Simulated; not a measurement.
**Energy of Rh along a strain of the cell**

System: Rh (P6₃/mmc, 2 atoms in the cell).
Method: Kohn-Sham DFT of a periodic cell, PBEsol, all-electron LAPW, scalar-relativistic, no spin polarisation.

The 5 runs differ only in the geometry, by a strain of the cell at fixed fractional positions. Against run 3, the strain is εxy = η. The structure derives from a Materials Project entry.

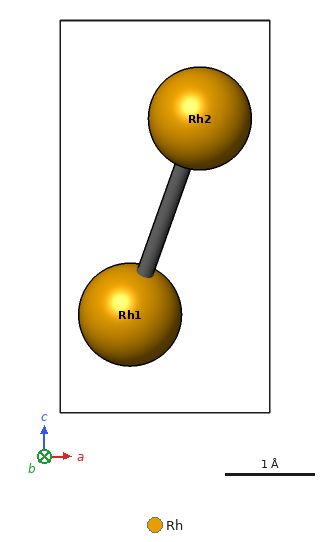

Figure 1. The structure of run 3 (ball-and-stick view of the cell of the calculation, along the b axis; atoms are numbered from 1 in the order of the input).

## Input of run 3
```yaml
crystal:
  lattice:
    - [2.7309790422, 0.0, 0.0]
    - [-1.3654895211, 2.3650972278, 0.0]
    - [0.0, 0.0, 4.428489]
  atoms:
    - { symbol: Rh, position: [0.3333333333, 0.6666666667, 0.25] }
    - { symbol: Rh, position: [0.6666666667, 0.3333333333, 0.75] }
kpoints:
  mp_grid: { grid: [11, 11, 6] }
scf:
  occupations: { method: fermi_dirac, width: 0.05 }
hamiltonian:
  xc: pbesol
  pseudopotentials: { kind: all_electron, lapw: { basis_error: 0.001 } }
output:
  forces: true
  stress: true
  eigenvalues: true
```

Command:
```bash
dft run input.yaml --threads 1 --pin off --max-ram 3072MiB --backend cpu --events-out ev --progress --plain --runs-dir out
```

Run 2 differs from it as follows:
```diff
-    - [2.7309790422, 0.0, 0.0]
-    - [-1.3654895211, 2.3650972278, 0.0]
+    - [2.7309790422, -0.0273097904, 0.0]
+    - [-1.3891404934, 2.378752123, 0.0]
```

## Results, with one run withheld

| run | strain parameter η (%) | free energy per atom, from the lowest run given (meV) | pressure (GPa) |
| --- | --- | --- | --- |
| 1 | −2.0000 | 8.96 | −13.28 |
| 2 | −1.0000 | ? | ? |
| 3 | 0.0000 | 0.00 | −13.67 |
| 4 | 1.0000 | 2.24 | −13.58 |
| 5 | 2.0000 | 8.96 | −13.28 |

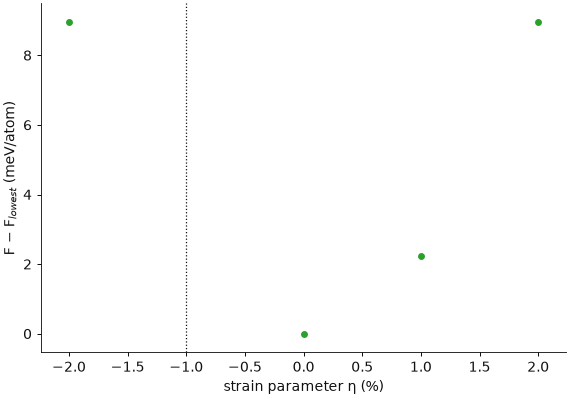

Figure 2. Free energy per atom of the runs given; the dotted line marks run 2.

Estimate the energy of run 2 from the others.

A quadratic polynomial in the coordinate, fitted to the 4 runs given, misses them by under 0.01 meV per atom. With x = η − 0.2500, it reads F = 0.14 + 1.12 x + 2.24 x² (meV per atom). At run 2 it gives 2.24 meV per atom, and the run itself gives 2.24. The fit has its minimum at η = 0.0000 %.

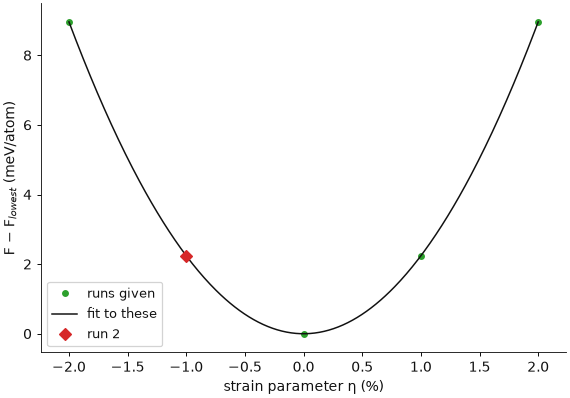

Figure 3. The fit and the withheld run.

## Output, shortened to warnings, some set-up lines, iterations and results (run 2)
```
Basis set: ecut = 272.6505089372736 eV, 299 PW (Γ), exchange–correlation at level 2
Symmetry: 4 space group operations
k-points: 244 of 726
Initial density: superposition of atomic densities (chi_scale 0.1, normalization cell)
[...]
SCF iter   1: F=—  HF=-260247.263292 eV  |F-HF|=—  |Δ(HF+E_count)|=         —  Δρ=3.95e-2  dr2=2.24e-1  ethr=4.12e-4  ⟨swp⟩=2.9  Hψ=52127  notcnv=0
SCF iter   2: F=—  HF=-260246.305253 eV  |F-HF|=—  |Δ(HF+E_count)|=   9.58e-1  Δρ=5.57e-3  dr2=7.28e-3  ethr=1.35e-5  ⟨swp⟩=2.0  Hψ=41731  notcnv=0
SCF iter   3: F=—  HF=-260246.201766 eV  |F-HF|=—  |Δ(HF+E_count)|=   1.03e-1  Δρ=8.74e-3  dr2=1.53e-2  ethr=1.35e-5  ⟨swp⟩=2.8  Hψ=24625  notcnv=0
SCF iter   4: F=—  HF=-260246.195513 eV  |F-HF|=—  |Δ(HF+E_count)|=   6.25e-3  Δρ=3.38e-3  dr2=3.03e-3  ethr=1.35e-5  ⟨swp⟩=2.0  Hψ=23439  notcnv=0
SCF iter   5: F=—  HF=-260246.195779 eV  |F-HF|=—  |Δ(HF+E_count)|=   2.67e-4  Δρ=9.23e-4  dr2=2.53e-4  ethr=5.62e-6  ⟨swp⟩=2.0  Hψ=23019  notcnv=0
SCF iter   6: F=—  HF=-260246.195790 eV  |F-HF|=—  |Δ(HF+E_count)|=   1.03e-5  Δρ=1.62e-4  dr2=5.87e-6  ethr=4.69e-7  ⟨swp⟩=2.0  Hψ=23453  notcnv=0
SCF iter   7: F=—  HF=-260246.195788 eV  |F-HF|=—  |Δ(HF+E_count)|=   1.44e-6  Δρ=3.25e-5  dr2=2.95e-7  ethr=1.09e-8  ⟨swp⟩=2.0  Hψ=23453  notcnv=0
SCF iter   8: F=-260246.195788 eV  HF=-260246.195788 eV  |F-HF|=5.92e-8  |Δ(HF+E_count)|=   1.84e-7  Δρ=1.33e-5  dr2=5.58e-8  ethr=5.47e-10  ⟨swp⟩=2.0  Hψ=23453  notcnv=0
SCF 1 converged in 8 iterations: F = -260246.195788 eV  dr2 = 5.58e-8
SCF converged after 8 iterations
Free energy (F): -260246.195788 eV
Harris-Foulkes:  -260246.195788 eV  (|F-HF|=5.92e-8)
Internal energy: -260246.165741 eV  (E = F + TS)
E sigma→0 (E₀):  -260246.180765 eV
Entropy (-TS):   -0.030047 eV (-15.023 meV/atom)
Fermi energy:    23.319287 eV
--- Per-component energies (eV) ---
  E_band       = -5608.096001
  E_kinetic    = 271076.979432
  E_xc         = -7429.536655
  E_electrostatic = -523893.608518  (all electrons and nuclei)
  E_smearing   = -0.030047  (= −TS)
  E_closure    = 0.000000  (closes the sum)
  E_atoms      = -260230.056130  (free atoms, spherical and without spin; not in F)
  Σ components = -260246.195788   (vs F -260246.195788, Δ=0.00e0)
  Basis errors (estimates in eV, not in F): energy 2.1e-4 per atom: plane waves 1.9e-4 (9.8e-5 summed), levels above the bands 2.5e-93, relativity 2.6e-8, radial functions 1.2e-5, core shells 2.6e-7; eigenvalues (radial functions only) 4.0e-6; not estimated: angular momenta, meshes, grids; target …
--- Forces (eV/Å), atoms counted from 1 ---
  atom   1  Rh     0.03553480     0.00040555     0.00000000
  atom   2  Rh    -0.03553480    -0.00040555    -0.00000000
  max |Σ_I F_I| component: 0.00e0 eV/Å
--- Stress (GPa, compression-positive) ---
      -13.121582       2.634986      -0.000000
        2.634986     -13.008210      -0.000000
       -0.000000      -0.000000     -14.595938
  P = ⅓ Tr σ = -13.5752 GPa (-135.752 kbar)
```

Cost: 5 timed runs behind this (PBEsol single point; inputs of 2 atoms) took 18 to 69 s of wall time each (median 66 s), on one thread of Arm Neoverse V2. The hosts were shared with other jobs. The program was a development build.
